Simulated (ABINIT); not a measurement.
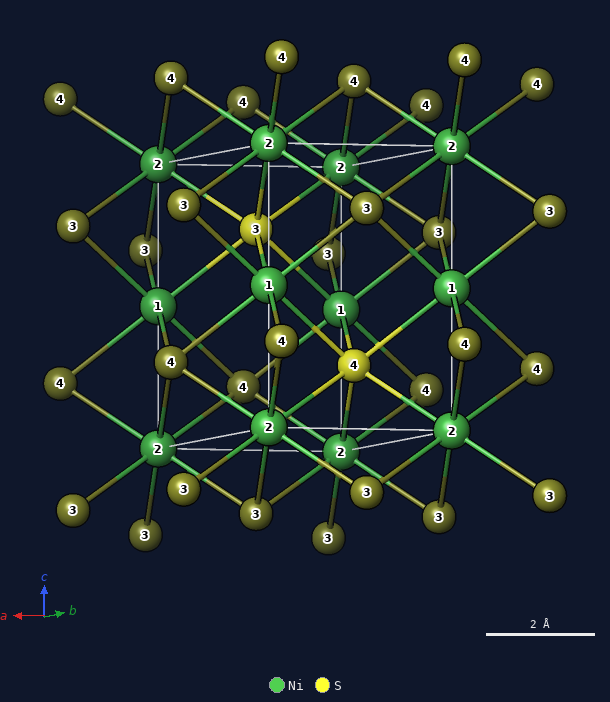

*The input geometry (ball-and-stick view of the cell of the calculation, seen at an oblique angle; neighbours outside the cell are drawn fainter; atoms are numbered from 1 in the order of the input). An atom can appear more than once, as a periodic image.*

## Optical-spectrum calculation of NiS (part 1 of 2)

NiS (P6₃/mmc, 4 atoms in the cell), computed with Kohn-Sham DFT of a periodic cell, LDA, PseudoDojo NC SR LDA v0.4.1 standard, spin-polarised (ABINIT 10.8.3).

The structure derives from an entry of the Crystallography Open Database.

Input file
```
ndtset 3

pp_dirpath "./"
pseudos "Ni.upf, S.upf"

acell 3*1.0
rprim
     6.4723119768     0.0000000000     0.0000000000
    -3.2361559884     5.6051865932     0.0000000000
     0.0000000000     0.0000000000    10.0911375055
ntypat 2
znucl 28 16
natom 4
typat 1 1 2 2
xred
            0.0            0.0            1/2
            0.0            0.0            0.0
            2/3            1/3            3/4
            1/3            2/3            1/4

ecut 46.0

ngkpt 10 10 6
nshiftk 1
shiftk 0.0 0.0 0.5
istwfk *1

ixc 7

occopt 3
tsmear 0.05 eV

nsppol 2
spinat
     0.0000000000     0.0000000000     1.0000000000
     0.0000000000     0.0000000000     1.0000000000
     0.0000000000     0.0000000000     0.0000000000
     0.0000000000     0.0000000000     0.0000000000

nstep 80

iomode 3
prteig 0
prtebands 0

nband1 30
tolvrs1 1.0e-12
prtden1 1
prtwf1 0
kptopt1 1

iscf2 -3
getden2 1
nband2 40
nbdbuf2 4
tolwfr2 1.0e-12
nstep2 120
prtden2 0
kptopt2 1

optdriver3 8
wfk_task3 "wfk_optics_fullbz"
getwfk3 2
nband3 36
kptopt3 1
prtevk3 1
inclvkb3 2
```

File optic.abi
```
&FILES
 ddkfile_1 = 'runo_DS3_1_EVK.nc',
 ddkfile_2 = 'runo_DS3_2_EVK.nc',
 ddkfile_3 = 'runo_DS3_3_EVK.nc',
 wfkfile = 'runo_DS3_WFK.nc'
/
&PARAMETERS
 broadening = 0.005512,
 domega = 0.002,
 maxomega = 0.8,
 scissor = 0.000000,
 tolerance = 0.002
/
&COMPUTATIONS
 num_lin_comp = 2,
 lin_comp = 11,33,
 num_nonlin_comp = 0
/
```

Launch command:
```bash
mpirun --bind-to none -np 4 abinit run.abi > log 2>&1
optic optic.abi > optic.log 2>&1
```

What the program printed
```
.Version 10.8.3 of ABINIT
 DATASET    1 : space group P6_3/m m c (#194); Bravais hP (primitive hexag.)
================================================================================
 Values of the parameters that define the memory need for DATASET  1.
     intxc =       0    ionmov =       0      iscf =       7    lmnmax =       6
     lnmax =       6     mgfft =      64  mpssoang =       3    mqgrid =    3081
     natom =       4  nloc_mem =       1    nspden =       2   nspinor =       1
    nsppol =       2      nsym =      24    n1xccc =    2501    ntypat =       2
    occopt =       3   xclevel =       1
       mpw =        5472          nfft =      102400          nkpt =          42
================================================================================
================================================================================

 DATASET    2 : space group P6_3/m m c (#194); Bravais hP (primitive hexag.)
================================================================================
 Values of the parameters that define the memory need for DATASET  2.
     intxc =       0    ionmov =       0      iscf =      -3    lmnmax =       6
     lnmax =       6     mgfft =      64  mpssoang =       3    mqgrid =    3081
     natom =       4  nloc_mem =       1    nspden =       2   nspinor =       1
    nsppol =       2      nsym =      24    n1xccc =    2501    ntypat =       2
    occopt =       3   xclevel =       1
       mpw =        5472          nfft =      102400          nkpt =          42
================================================================================
================================================================================

 DATASET    3 : space group P6_3/m m c (#194); Bravais hP (primitive hexag.)
================================================================================
 Values of the parameters that define the memory need for DATASET  3.
     intxc =       0    ionmov =       0      iscf =       7    lmnmax =       6
     lnmax =       6     mgfft =      64  mpssoang =       3    mqgrid =    3081
     natom =       4  nloc_mem =       1    nspden =       2   nspinor =       1
    nsppol =       2      nsym =      24    n1xccc =    2501    ntypat =       2
    occopt =       3   xclevel =       1
       mpw =        5472          nfft =      102400          nkpt =          42
================================================================================
================================================================================

--------------------------------------------------------------------------------
------------- Echo of variables that govern the present computation ------------
--------------------------------------------------------------------------------
 -outvars: echo values of preprocessed input variables --------
            acell      1.0000000000E+00  1.0000000000E+00  1.0000000000E+00 Bohr
              amu      5.86900000E+01  3.20660000E+01
             ecut      4.60000000E+01 Hartree
           getden1          0
           getden2          1
           getden3          0
           getwfk1          0
           getwfk2          0
           getwfk3          2
             iscf1          7
             iscf2         -3
             iscf3          7
              ixc           7
           jdtset        1    2    3
         kptrlatt       10    0    0      0   10    0      0    0    6
          kptrlen      6.05468250E+01
            natom           4
            nband1         30
            nband2         40
            nband3         36
           nbdbuf1          0
           nbdbuf2          4
           nbdbuf3          0
           ndtset           3
            ngfft          40      40      64
             nkpt          42
           nspden           2
           nsppol           2
            nstep1         80
            nstep2        120
            nstep3         80
             nsym          24
           ntypat           2
           occopt           3
        optdriver1          0
        optdriver2          0
        optdriver3          8
           prtden1          1
           prtden2          0
           prtden3          1
        prtebands           0
           prteig           0
           prtevk1          0
           prtevk2          0
           prtevk3          1
            prtwf1          0
            prtwf2          1
            prtwf3          1
            rprim      6.4723119768E+00  0.0000000000E+00  0.0000000000E+00
                      -3.2361559884E+00  5.6051865932E+00  0.0000000000E+00
                       0.0000000000E+00  0.0000000000E+00  1.0091137506E+01
           shiftk      0.00000000E+00  0.00000000E+00  5.00000000E-01
          spgroup         194
           spinat      0.0000000000E+00  0.0000000000E+00  1.0000000000E+00
                       0.0000000000E+00  0.0000000000E+00  1.0000000000E+00
                       0.0000000000E+00  0.0000000000E+00  0.0000000000E+00
                       0.0000000000E+00  0.0000000000E+00  0.0000000000E+00
           tolvrs1     1.00000000E-12
           tolvrs2     0.00000000E+00
           tolvrs3     0.00000000E+00
           tolwfr1     0.00000000E+00
           tolwfr2     1.00000000E-12
           tolwfr3     0.00000000E+00
           tsmear      1.83746611E-03 Hartree
            typat      1  1  2  2
         wfk_task1          0
         wfk_task2          0
         wfk_task3          7
           xangst      0.0000000000E+00  0.0000000000E+00  2.6699999982E+00
                       0.0000000000E+00  0.0000000000E+00  0.0000000000E+00
                       1.7124999988E+00  9.8871233532E-01  4.0049999973E+00
                      -6.3375230946E-17  1.9774246706E+00  1.3349999991E+00
            xcart      0.0000000000E+00  0.0000000000E+00  5.0455687527E+00
                       0.0000000000E+00  0.0000000000E+00  0.0000000000E+00
                       3.2361559884E+00  1.8683955311E+00  7.5683531291E+00
                      -1.1976182965E-16  3.7367910621E+00  2.5227843764E+00
             xred      0.0000000000E+00  0.0000000000E+00  5.0000000000E-01
                       0.0000000000E+00  0.0000000000E+00  0.0000000000E+00
                       6.6666666667E-01  3.3333333333E-01  7.5000000000E-01
                       3.3333333333E-01  6.6666666667E-01  2.5000000000E-01
            znucl       28.00000   16.00000

================================================================================

 chkinp: Checking input parameters for consistency, jdtset=   1.

 chkinp: Checking input parameters for consistency, jdtset=   2.

 chkinp: Checking input parameters for consistency, jdtset=   3.

================================================================================
== DATASET  1 ==================================================================

--- !DatasetInfo
iteration_state: {dtset: 1, }
dimensions: {natom: 4, nkpt: 42, mband: 30, nsppol: 2, nspinor: 1, nspden: 2, mpw: 5472, }
cutoff_energies: {ecut:  46.0, pawecutdg:  -1.0, }
electrons: {nelect:   4.80000000E+01, charge:   0.00000000E+00, occopt:   3.00000000E+00, tsmear:   1.83746611E-03, }
meta: {optdriver: 0, ionmov: 0, optcell: 0, iscf: 7, paral_kgb: 0, }
...

 Exchange-correlation functional for the present dataset will be:
  LDA: Perdew-Wang 92 LSD fit to Ceperley-Alder data - ixc=7
  J.P.Perdew and Y.Wang, PRB 45, 13244 (1992)

 Real(R)+Recip(G) space primitive vectors, cartesian coordinates (Bohr,Bohr^-1):
 R(1)=  6.4723120  0.0000000  0.0000000  G(1)=  0.1545043  0.0892031  0.0000000
 R(2)= -3.2361560  5.6051866  0.0000000  G(2)=  0.0000000  0.1784062  0.0000000
 R(3)=  0.0000000  0.0000000 10.0911375  G(3)=  0.0000000  0.0000000  0.0990969
 Unit cell volume ucvol=  3.6609150E+02 bohr^3
 Angles (23,13,12)=  9.00000000E+01  9.00000000E+01  1.20000000E+02 degrees

 getcut: wavevector=  0.0000  0.0000  0.0000  ngfft=  40  40  64
         ecut(hartree)=     46.000   => boxcut(ratio)=   2.02421

--- Pseudopotential description ------------------------------------------------
- pspini: atom type   1  psp file is ./Ni.upf
  28.00000  18.00000  201201                  znucl, zion, pspdat
12 -1012 2 -1 1340                            pspcod,pspxc,lmax,lloc,mmax
     nproj     2     2     2

- pspini: atom type   2  psp file is ./S.upf
  16.00000   6.00000  180309                  znucl, zion, pspdat
12 -1012 2 -1 1132                            pspcod,pspxc,lmax,lloc,mmax
     nproj     2     2     2

   2.71903493E+03                                ecore*ucvol(ha*bohr**3)
--------------------------------------------------------------------------------

================================================================================

--- !BeginCycle
iteration_state: {dtset: 1, }
solver: {iscf: 7, nstep: 80, nline: 4, wfoptalg: 0, }
tolerances: {tolvrs: 1.00E-12, }
...

     iter   Etot(hartree)      deltaE(h)  residm     vres2   difmagsph maxmagsph
 ETOT  1  -355.55322435566    -3.556E+02 3.134E-01 4.206E+03 1.579E-01 1.579E-01
 ETOT  2  -353.43177171698     2.121E+00 7.194E-02 4.124E+04 1.469E-01 1.097E-02
 ETOT  3  -356.51911750349    -3.087E+00 9.498E-02 9.770E+03 2.648E-02 3.745E-02
 ETOT  4  -356.91229948514    -3.932E-01 6.766E-03 5.730E+03 1.092E-02 4.837E-02
 ETOT  5  -357.34714732844    -4.348E-01 1.729E-03 1.476E+03 2.025E-02 6.862E-02
 ETOT  6  -357.50170693094    -1.546E-01 4.809E-03 5.079E-01 9.176E-03 5.944E-02
 ETOT  7  -357.49904751766     2.659E-03 1.660E-03 2.748E+01 1.631E-02 4.314E-02
 ETOT  8  -357.50085096052    -1.803E-03 4.774E-03 9.822E+00 1.812E-02 2.502E-02
 ETOT  9  -357.50179322651    -9.423E-04 1.094E-03 1.022E+00 1.020E-02 1.482E-02
 ETOT 10  -357.50189783268    -1.046E-04 1.543E-03 7.927E-02 1.007E-02 4.745E-03
 ETOT 11  -357.50190169467    -3.862E-06 4.095E-04 3.974E-02 1.926E-03 2.820E-03
 ETOT 12  -357.50190571191    -4.017E-06 4.066E-04 3.517E-05 2.721E-03 1.139E-04
 ETOT 13  -357.50190572348    -1.157E-08 1.474E-04 3.141E-06 1.194E-04 5.217E-05
 ETOT 14  -357.50190572412    -6.431E-10 2.485E-04 1.539E-07 6.619E-05 8.716E-05
 ETOT 15  -357.50190572425    -1.251E-10 8.909E-05 4.166E-08 5.314E-05 3.402E-05
 ETOT 16  -357.50190572427    -2.728E-11 1.438E-04 8.941E-10 2.131E-05 1.270E-05
 ETOT 17  -357.50190572426     1.035E-11 6.720E-05 3.267E-11 1.133E-05 1.375E-06
 ETOT 18  -357.50190572428    -1.160E-11 7.710E-05 1.601E-12 1.299E-06 7.665E-08
 ETOT 19  -357.50190572426     1.228E-11 6.417E-05 8.017E-14 6.195E-08 1.470E-08

 At SCF step   19       vres2   =  8.02E-14 < tolvrs=  1.00E-12 =>converged.

 Cartesian components of stress tensor (hartree/bohr^3)
  sigma(1 1)=  3.76484319E-04  sigma(3 2)=  0.00000000E+00
  sigma(2 2)=  3.76484318E-04  sigma(3 1)=  0.00000000E+00
  sigma(3 3)=  5.61058327E-04  sigma(2 1)=  0.00000000E+00

--- !ResultsGS
iteration_state: {dtset: 1, }
comment   : Summary of ground state results
lattice_vectors:
- [  6.4723120,   0.0000000,   0.0000000, ]
- [ -3.2361560,   5.6051866,   0.0000000, ]
- [  0.0000000,   0.0000000,  10.0911375, ]
lattice_lengths: [   6.47231,    6.47231,   10.09114, ]
lattice_angles: [ 90.000,  90.000, 120.000, ] # degrees, (23, 13, 12)
lattice_volume:   3.6609150E+02
convergence: {deltae:  1.228E-11, res2:  8.017E-14, residm:  6.417E-05, diffor: null, }
etotal    :  -3.57501906E+02
entropy   :   0.00000000E+00
fermie    :   3.16927273E-01
cartesian_stress_tensor: # hartree/bohr^3
- [  3.76484319E-04,   0.00000000E+00,   0.00000000E+00, ]
- [  0.00000000E+00,   3.76484318E-04,   0.00000000E+00, ]
- [  0.00000000E+00,   0.00000000E+00,   5.61058327E-04, ]
pressure_GPa:  -1.2887E+01
xred      :
- [  0.0000E+00,   0.0000E+00,   5.0000E-01, Ni]
- [  0.0000E+00,   0.0000E+00,   0.0000E+00, Ni]
- [  6.6667E-01,   3.3333E-01,   7.5000E-01,  S]
- [  3.3333E-01,   6.6667E-01,   2.5000E-01,  S]
cartesian_forces: # hartree/bohr
- [ -2.08012626E-29,  -1.20096146E-29,  -0.00000000E+00, ]
- [ -2.08012626E-29,  -1.20096146E-29,  -0.00000000E+00, ]
- [ -1.04006313E-28,  -6.00480729E-29,  -0.00000000E+00, ]
- [  1.45608838E-28,   8.40673020E-29,  -0.00000000E+00, ]
force_length_stats: {min:   2.40192291E-29, max:   1.68134604E-28, mean:   8.40673020E-29, }
...

 Integrated electronic and magnetization densities in atomic spheres:
 ------------------------------------------------------------------------------------------------------------
 Radius=ratsph(iatom), smearing ratsm=  0.0000. Diff(up-dn)=approximate z local magnetic moment.
    Atom    Radius    up_density   dn_density  Total(up+dn)  Diff(up-dn)
    1 Ni   2.00000     8.179874     8.179874     16.359748    -0.000000
    2 Ni   2.00000     8.179874     8.179874     16.359748    -0.000000
    3  S   2.00000     1.933154     1.933154      3.866309    -0.000000
    4  S   2.00000     1.933154     1.933154      3.866309    -0.000000
 ------------------------------------------------------------------------------------------------------------
  Sum:                20.226056    20.226056     40.452113    -0.000000
 Total magnetization (from the atomic spheres):               -0.000000
 Total magnetization (exact up - dn):                         -0.000000

================================================================================

 ----iterations are completed or convergence reached----
```
